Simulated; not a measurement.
Run report: LiVCuO₄, geometry relaxation (part 1 of 3)

System: LiVCuO₄ (Imma, 14 atoms in the cell).
Method: DFT r2SCAN, scalar-relativistic, plane waves, PAW, spin-polarised.

The structure derives from an entry of the Crystallography Open Database. Figures and captions count atoms from 1; the log counts them from 0 in places.

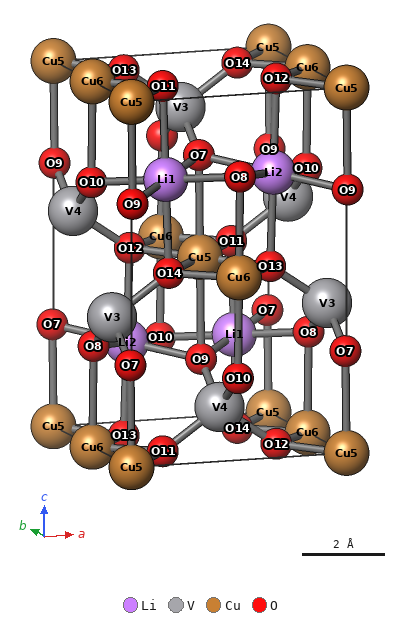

Fig. 1: The input geometry (ball-and-stick view of the cell 2 times as large as that of the calculation, set on its symmetry axes, seen slightly off an axis; atoms are numbered from 1 in the order of the input).

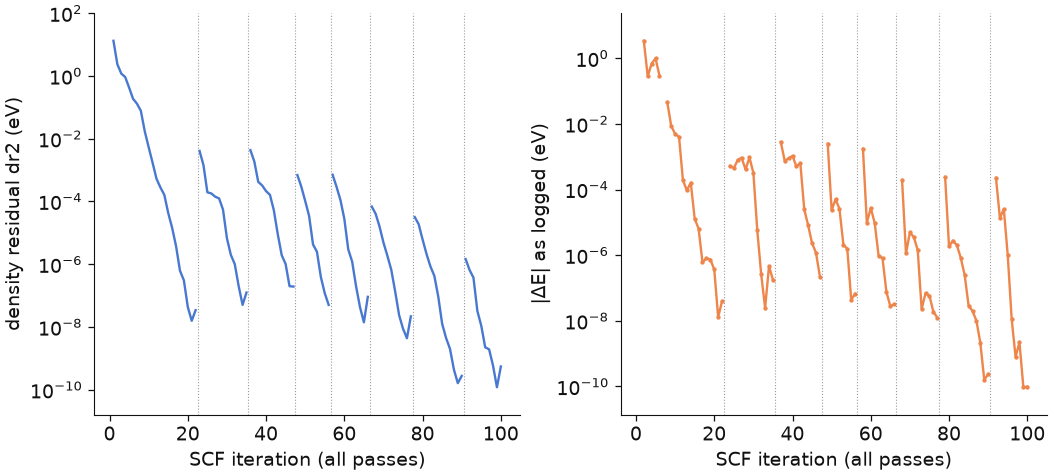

Fig. 2: Convergence of the self-consistent field: density residual dr2 and size of the energy change against the SCF iteration. The dotted lines part the SCF passes of the relaxation: geometry steps, rejected trials and re-solves on a re-selected basis. The 8 passes take 9 to 22 iterations each, 100 in all.

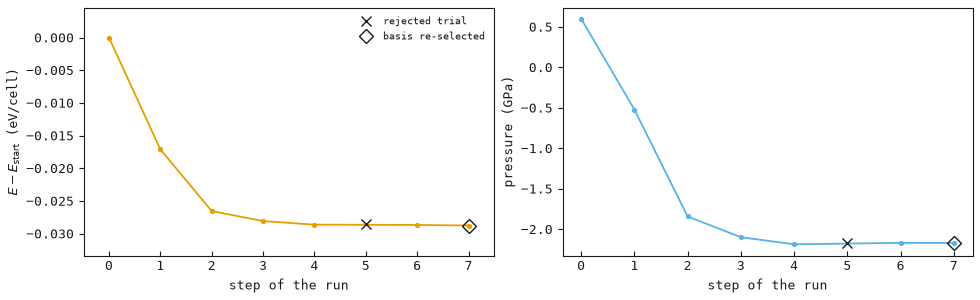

Fig. 3: Progress of the relaxation, step by step (the first geometry is step 0 here and step 1 in the log).

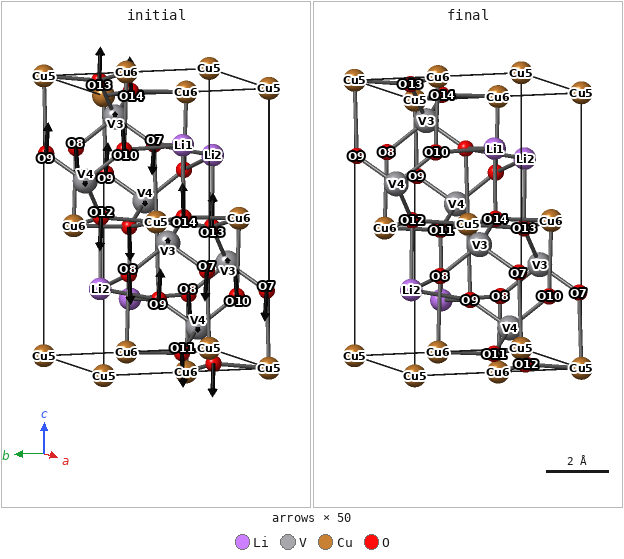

Fig. 4: Before (left) and after (right) the relaxation, at one scale (ball-and-stick view of the cell 2 times as large as that of the calculation, set on its symmetry axes, seen at an oblique angle). The black arrows give the displacements (without the part carried along by the change of the cell), magnified 50 times. The largest moves relative to the cell, 0.023 Å, are those of O11, O12, O13 and O14. Largest moves by element: O 0.023 Å, V 0.004 Å. Li and Cu stay in place. The drawn cell changes at constant volume: a 5.601 → 5.645 Å (+0.8 %), b 5.704 → 5.749 Å (+0.8 %), c 9.127 → 8.987 Å (−1.5 %). Among the contacts that change: Cu5–O7 2.533 → 2.474 Å, Li1–O11 2.342 → 2.283 Å, Cu5–O11 1.945 → 1.961 Å, Li1–O10 2.070 → 2.084 Å. The space group stays Imma (No. 74). Over 6 geometry steps the energy falls by 28.7 meV per cell of the calculation. Largest force component: 0.42 eV/Å at the start, 0.0035 eV/Å at the end. Pressure: 0.60 GPa at the start and −2.17 GPa at the end. The line search rejected the trial step at point 5 (counted from 0) and went back. A last SCF at the same geometry on a re-selected plane-wave basis shifts the energy by −0.1 meV per cell of the calculation. (Atoms are counted from 1 in the order of the input.)

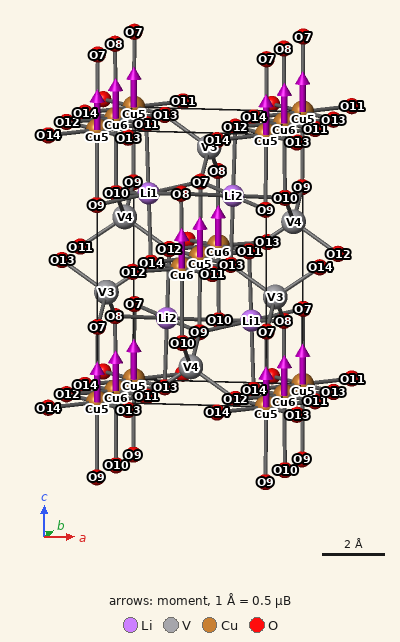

Fig. 5: Magnetic moments of the sites as pink arrows (ball-and-stick view of the cell 2 times as large as that of the calculation, set on its symmetry axes, seen slightly off an axis; bonded neighbours outside the cell are drawn too; atoms are numbered from 1 in the order of the input); small moments hardly show. The run is collinear, so the axis drawn is arbitrary. Site moments: Cu5, Cu6 (0.67 μB); O11, O12, O13, O14 (0.13 μB). They are counted near the atoms and needn't add up to the moment of the cell.

These pictures come from the run below.

### Input
```yaml
crystal:
  lattice:
    - [-2.8006529502, 2.8521334035, 4.5636853196]
    - [2.8006529502, -2.8521334035, 4.5636853196]
    - [2.8006529502, 2.8521334035, -4.5636853196]
  atoms:
    - { symbol: Li, position: [0.0, 0.0, 0.5] }
    - { symbol: Li, position: [0.0, 0.5, 0.0] }
    - { symbol: V, position: [0.6324074506, 0.3824074506, 0.25], spin: 0.05 }
    - { symbol: V, position: [0.3675925494, 0.6175925494, 0.75], spin: 0.05 }
    - { symbol: Cu, position: [0.0, 0.0, 0.0], spin: 0.74 }
    - { symbol: Cu, position: [0.5, 0.0, 0.5], spin: 0.74 }
    - { symbol: O, position: [0.2910411291, 0.2774116402, 0.0136294889] }
    - { symbol: O, position: [0.7637821512, 0.2774116402, 0.4863705111] }
    - { symbol: O, position: [0.7089588709, 0.7225883598, 0.9863705111] }
    - { symbol: O, position: [0.2362178488, 0.7225883598, 0.5136294889] }
    - { symbol: O, position: [0.2564123472, 0.2423892927, 0.4859769455] }
    - { symbol: O, position: [0.2564123472, 0.7704354016, 0.0140230545] }
    - { symbol: O, position: [0.7435876528, 0.2295645984, 0.9859769455] }
    - { symbol: O, position: [0.7435876528, 0.7576107073, 0.5140230545] }
basis:
  ecutwfc: 500
  ecutrho_ratio: 4
kpoints:
  mp_grid: { grid: [6, 6, 6] }
hamiltonian:
  xc: r2scan
scf:
  occupations: { method: gaussian, width: 0.05 }
output:
  forces: true
  stress: true
  eigenvalues: true
  populations: true
magnetization:
  spin_polarized: true
relax:
  f_tol: 0.01
  max_steps: 40
  cell: { stress_tol: 0.1, fix: [volume] }
```

Launch command:
```bash
dft run input.yaml --threads 8 --pin off --max-ram 22528MiB --backend cpu --events-out ev --progress --plain --runs-dir out
```

### Log
```
Engine: dft, x86_64-unknown-linux-gnu
Pseudopotentials: kind: paw
Pseudopotential: Li, paw, valence charge 3, recommended cutoff 500 eV (meta_gga), Li.paw
Pseudopotential: V, paw, valence charge 13, recommended cutoff 500 eV (meta_gga), V.paw
Pseudopotential: Cu, paw, valence charge 19, recommended cutoff 500 eV (meta_gga), Cu.paw
Pseudopotential: O, paw, valence charge 6, recommended cutoff 500 eV (meta_gga), O.paw
Functional definition: r2SCAN
  parameter k0 = 0.174
  parameter k1 = 0.065
  parameter a1 = 4.9479
  exchange = r2scan_x(k0 = k0, k1 = k1, a1 = a1)
  correlation = r2scan_c
Crystal: 14 atoms, lattice volume = 145.816 Å³
Basis set: ecut = 500 eV, 3705 PW (Γ), exchange–correlation on 180×180×180 points (64 copies of the dense FFT grid, shifted against one another)
Bands: 74, of which v1, the nominal top of the filled ones, is band 59 counted from 1 (58 counted from 0)
Symmetry: 8 space group operations
Space group: Imma (ITA 74), of the structure as read, at distance tolerance 5.3e-5 Å
Magnetic group: BNS 74.554 (UNI 652), of the structure as read, at distance tolerance 5.3e-5 Å
k-points: 46 of 216
Non-local potential: Li, projectors of the file, l = 0: 3, l = 1: 2, l = 2: 1
Non-local potential: V, projectors of the file, l = 0: 3, l = 1: 2, l = 2: 3, l = 3: 1
Non-local potential: Cu, projectors of the file, l = 0: 3, l = 1: 2, l = 2: 3, l = 3: 1
Non-local potential: O, projectors of the file, l = 0: 2, l = 1: 2, l = 2: 1
PAW form: soft (Blöchl's): semilocal exchange-correlation on the pseudo side does not see the compensation charge
PAW frozen core: V, regenerated for the run's functional (the file was generated under x = pbe(κ = 0.804, μ = 0.2195149727645171), c = pbe(β = 0.06672455060314922))
PAW frozen core: Cu, regenerated for the run's functional (the file was generated under x = pbe(κ = 0.804, μ = 0.2195149727645171), c = pbe(β = 0.06672455060314922))
PAW frozen core: O, regenerated for the run's functional (the file was generated under x = pbe(κ = 0.804, μ = 0.2195149727645171), c = pbe(β = 0.06672455060314922))
PAW one-centre angular grid: Li, 302 points (default); XC on 327 of its mesh's 2665 points in the sphere
PAW one-centre angular grid: V, 590 points (default); XC on 160 Gauss nodes
PAW one-centre angular grid: Cu, 590 points (default); XC on 160 Gauss nodes
PAW one-centre angular grid: O, 302 points (default); XC on 160 Gauss nodes
Initial density: superposition of atomic densities (chi_scale 0.1, normalization cell, long waves kept (reshape's long-wave potential 0.06 eV rms))
Starting moments: Σ|m| = 1.58 μB on 4 of 14 sites
Initial wavefunctions: pseudopotential atomic-orbital guess
Functional: x = r2scan, c = r2scan; τ floored in thin density (d = 2e-4 eV/Å³)
SCF iter   1: F=—  HF=-24064.044160 eV  |F-HF|=—  |Δ(HF+E_count)|=         —  Δρ=5.68e-2 (↑5.68e-2 ↓5.26e-2)  dr2=1.32e1  dr2_τ=2.47e-1  dr2_m=6.50e-2  M=0.325 μB ∫|m|=0.387 μB  β_m=0.38  ethr=3.10e-3  ⟨swp⟩=5.8  Hψ=22763  notcnv=0  defer=15
Mixer restart at iter 1: flushing history
preconditioner: auto → Kerker (q_TF=auto, 2.634 Å⁻¹)  [metal: Δε(μ)=0.005 eV  Ē_g=11.859 eV  σ=0.050 eV  W_gap=0.05  n_scr=58 (ndim 8)  ℏωp=27.8 eV  f_vac=0.000  D(μ)=11.62/eV (n_scr^D=136)]
spin=Collinear: Kerker preconditioning applied to the charge; magnetization (m = ρ↑ − ρ↓) channel mixes plain (no charge-response kernel on spin).
SCF iter   2: F=—  HF=-24060.636719 eV  |F-HF|=—  |Δ(HF+E_count)|=    3.41e0  Δρ=2.51e-2 (↑2.51e-2 ↓2.51e-2)  dr2=2.35e0  dr2_τ=4.43e-2  dr2_m=8.82e-2  M=0.474 μB ∫|m|=0.520 μB  β_m=0.60  ethr=3.10e-3  ⟨swp⟩=2.0  Hψ=13654  notcnv=0  defer=882  κ⁻¹=1.0e0(r=1)
SCF iter   3: F=—  HF=-24060.919948 eV  |F-HF|=—  |Δ(HF+E_count)|=   2.83e-1  Δρ=2.15e-2 (↑2.13e-2 ↓2.15e-2)  dr2=1.19e0  dr2_τ=2.39e-2  dr2_m=2.09e-1  M=0.907 μB ∫|m|=0.922 μB  β_m=0.60  ethr=2.00e-3  ⟨swp⟩=2.0  Hψ=7994  notcnv=0  defer=863  κ⁻¹=6.8e-2(r=2)
SCF iter   4: F=—  HF=-24061.607794 eV  |F-HF|=—  |Δ(HF+E_count)|=   6.88e-1  Δρ=2.36e-2 (↑1.79e-2 ↓2.36e-2)  dr2=9.23e-1  dr2_τ=1.40e-2  dr2_m=3.19e-1  M=1.395 μB ∫|m|=1.417 μB  β_m=0.62  ethr=1.01e-3  ⟨swp⟩=2.0  Hψ=7287  notcnv=0  defer=863  κ⁻¹=5.7e-3(r=3)
SCF iter   5: F=—  HF=-24062.603171 eV  |F-HF|=—  |Δ(HF+E_count)|=   9.95e-1  Δρ=1.25e-2 (↑8.00e-3 ↓1.25e-2)  dr2=4.26e-1  dr2_τ=2.99e-3  dr2_m=5.49e-2  M=2.000 μB ∫|m|=2.107 μB  β_m=1.00  ethr=7.83e-4  ⟨swp⟩=2.1  Hψ=12084  notcnv=0  defer=850  κ⁻¹=3.5e-3(r=4)
SCF iter   6: F=—  HF=-24062.899535 eV  |F-HF|=—  |Δ(HF+E_count)|=   2.96e-1  Δρ=1.15e-2 (↑1.15e-2 ↓6.72e-3)  dr2=1.88e-1  dr2_τ=2.24e-3  dr2_m=8.69e-2  M=2.000 μB ∫|m|=2.221 μB  β_m=1.00  ethr=3.61e-4  ⟨swp⟩=2.1  Hψ=11157  notcnv=0  defer=831  κ⁻¹=8.4e-4(r=5)
SCF iter   7: F=—  HF=-24063.028481 eV  |F-HF|=—  |Δ(HF+E_count)|=         —  Δρ=5.70e-3 (↑5.70e-3 ↓3.63e-3)  dr2=1.31e-1  dr2_τ=9.99e-4  dr2_m=8.41e-3  M=2.000 μB ∫|m|=2.203 μB  β_m=1.00  ethr=1.59e-4  ⟨swp⟩=2.0  Hψ=7961  notcnv=0  defer=834
Mixer restart at iter 7: flushing history
SCF iter   8: F=—  HF=-24063.074562 eV  |F-HF|=—  |Δ(HF+E_count)|=   4.61e-2  Δρ=3.04e-3 (↑3.04e-3 ↓3.04e-3)  dr2=7.77e-2  dr2_τ=4.93e-4  dr2_m=3.98e-5  M=2.000 μB ∫|m|=2.195 μB  β_m=1.00  ethr=1.11e-4  ⟨swp⟩=2.0  Hψ=7354  notcnv=0  defer=834  κ⁻¹=1.0e0(r=1)
SCF iter   9: F=—  HF=-24063.083158 eV  |F-HF|=—  |Δ(HF+E_count)|=   8.60e-3  Δρ=1.51e-3 (↑1.51e-3 ↓1.50e-3)  dr2=1.72e-2  dr2_τ=1.48e-4  dr2_m=5.83e-5  M=2.000 μB ∫|m|=2.196 μB  β_m=1.00  ethr=6.59e-5  ⟨swp⟩=2.4  Hψ=12551  notcnv=0  defer=834  κ⁻¹=1.6e-1(r=2)
SCF iter  10: F=—  HF=-24063.088148 eV  |F-HF|=—  |Δ(HF+E_count)|=   4.99e-3  Δρ=1.24e-3 (↑1.04e-3 ↓1.24e-3)  dr2=5.36e-3  dr2_τ=4.83e-5  dr2_m=5.39e-5  M=2.000 μB ∫|m|=2.202 μB  β_m=1.00  ethr=1.46e-5  ⟨swp⟩=2.0  Hψ=12188  notcnv=0  defer=828  κ⁻¹=4.9e-3(r=3)
SCF iter  11: F=—  HF=-24063.092198 eV  |F-HF|=—  |Δ(HF+E_count)|=   4.05e-3  Δρ=5.26e-4 (↑4.83e-4 ↓5.26e-4)  dr2=1.72e-3  dr2_τ=1.23e-5  dr2_m=2.50e-5  M=2.000 μB ∫|m|=2.208 μB  β_m=1.00  ethr=4.54e-6  ⟨swp⟩=2.0  Hψ=11926  notcnv=0  defer=826  κ⁻¹=1.3e-3(r=4)
SCF iter  12: F=—  HF=-24063.092006 eV  |F-HF|=—  |Δ(HF+E_count)|=   1.92e-4  Δρ=3.28e-4 (↑2.53e-4 ↓3.28e-4)  dr2=5.28e-4  dr2_τ=4.11e-6  dr2_m=8.39e-6  M=2.000 μB ∫|m|=2.206 μB  β_m=1.00  ethr=1.45e-6  ⟨swp⟩=2.1  Hψ=9474  notcnv=0  defer=826  κ⁻¹=8.8e-4(r=5)
SCF iter  13: F=—  HF=-24063.092100 eV  |F-HF|=—  |Δ(HF+E_count)|=   9.43e-5  Δρ=1.94e-4 (↑1.94e-4 ↓1.88e-4)  dr2=2.80e-4  dr2_τ=1.34e-6  dr2_m=4.33e-7  M=2.000 μB ∫|m|=2.205 μB  β_m=1.00  ethr=4.48e-7  ⟨swp⟩=2.1  Hψ=11428  notcnv=0  defer=826  κ⁻¹=2.6e-4(r=6)
SCF iter  14: F=—  HF=-24063.092261 eV  |F-HF|=—  |Δ(HF+E_count)|=   1.61e-4  Δρ=2.30e-4 (↑1.44e-4 ↓2.30e-4)  dr2=1.62e-4  dr2_τ=4.69e-7  dr2_m=4.25e-6  M=2.000 μB ∫|m|=2.206 μB  β_m=1.00  ethr=2.37e-7  ⟨swp⟩=2.0  Hψ=12236  notcnv=0  defer=826  κ⁻¹=7.4e-5(r=7)
SCF iter  15: F=—  HF=-24063.092248 eV  |F-HF|=—  |Δ(HF+E_count)|=   1.31e-5  Δρ=9.03e-5 (↑7.84e-5 ↓9.03e-5)  dr2=4.26e-5  dr2_τ=2.33e-7  dr2_m=9.75e-7  M=2.000 μB ∫|m|=2.206 μB  β_m=1.00  ethr=1.37e-7  ⟨swp⟩=1.4  Hψ=7069  notcnv=0  defer=826  κ⁻¹=7.3e-5(r=8)
SCF iter  16: F=—  HF=-24063.092242 eV  |F-HF|=—  |Δ(HF+E_count)|=   6.39e-6  Δρ=4.44e-5 (↑4.44e-5 ↓4.41e-5)  dr2=1.44e-5  dr2_τ=9.53e-8  dr2_m=1.38e-8  M=2.000 μB ∫|m|=2.206 μB  β_m=1.00  ethr=3.61e-8  ⟨swp⟩=1.5  Hψ=8415  notcnv=0  defer=826  κ⁻¹=3.5e-5(r=8)
SCF iter  17: F=—  HF=-24063.092241 eV  |F-HF|=—  |Δ(HF+E_count)|=   6.05e-7  Δρ=3.20e-5 (↑2.26e-5 ↓3.20e-5)  dr2=3.76e-6  dr2_τ=3.64e-8  dr2_m=1.13e-7  M=2.000 μB ∫|m|=2.205 μB  β_m=1.00  ethr=1.22e-8  ⟨swp⟩=2.0  Hψ=10746  notcnv=0  defer=826  κ⁻¹=2.0e-5(r=8)
SCF iter  18: F=—  HF=-24063.092240 eV  |F-HF|=—  |Δ(HF+E_count)|=   8.03e-7  Δρ=1.63e-5 (↑1.32e-5 ↓1.63e-5)  dr2=6.23e-7  dr2_τ=8.97e-9  dr2_m=9.77e-9  M=2.000 μB ∫|m|=2.206 μB  β_m=1.00  ethr=3.19e-9  ⟨swp⟩=2.0  Hψ=10212  notcnv=0  defer=826  κ⁻¹=4.1e-5(r=8)
SCF iter  19: F=—  HF=-24063.092241 eV  |F-HF|=—  |Δ(HF+E_count)|=   7.38e-7  Δρ=1.05e-5 (↑9.24e-6 ↓1.05e-5)  dr2=3.06e-7  dr2_τ=3.11e-9  dr2_m=2.61e-9  M=2.000 μB ∫|m|=2.206 μB  β_m=1.00  ethr=5.28e-10  ⟨swp⟩=2.3  Hψ=11531  notcnv=0  defer=826  κ⁻¹=3.1e-5(r=8)
SCF iter  20: F=—  HF=-24063.092241 eV  |F-HF|=—  |Δ(HF+E_count)|=   3.71e-7  Δρ=3.32e-6 (↑2.69e-6 ↓3.32e-6)  dr2=4.35e-8  dr2_τ=6.04e-10  dr2_m=1.23e-9  M=2.000 μB ∫|m|=2.206 μB  β_m=1.00  ethr=2.59e-10  ⟨swp⟩=2.0  Hψ=12236  notcnv=0  defer=826  κ⁻¹=1.5e-5(r=8)
SCF iter  21: F=—  HF=-24063.092241 eV  |F-HF|=—  |Δ(HF+E_count)|=   1.30e-8  Δρ=1.97e-6 (↑1.97e-6 ↓1.86e-6)  dr2=1.57e-8  dr2_τ=2.73e-10  dr2_m=2.03e-10  M=2.000 μB ∫|m|=2.206 μB  β_m=1.00  ethr=3.69e-11  ⟨swp⟩=3.0  Hψ=11658  notcnv=0  defer=826  κ⁻¹=5.1e-6(r=8)
SCF iter  22: F=-24063.092241 eV  HF=-24063.092241 eV  |F-HF|=2.40e-8  |Δ(HF+E_count)|=   3.95e-8  Δρ=2.34e-6 (↑2.34e-6 ↓2.21e-6)  dr2=3.43e-8  dr2_τ=3.06e-10  dr2_m=2.34e-10  M=2.000 μB ∫|m|=2.206 μB  ethr=1.33e-11  ⟨swp⟩=7.5  Hψ=26842  notcnv=0
SCF 1 converged in 22 iterations: F = -24063.092241 eV  dr2 = 3.43e-8
  greatest PAW one-centre occupation: 1.000 electrons in one spin orbital (limit 2), on the Cu atom at site 5 (counted from 0), in its partial waves of l = 0
```

Cost: the r2SCAN fixed-volume relaxation behind this (14 atoms in its input) needed 2.2 min (wall time) on 8 threads of Intel Xeon Platinum 8488C (Sapphire Rapids), with a peak memory of 2.1 GiB. The host was shared, and the program was a development build.
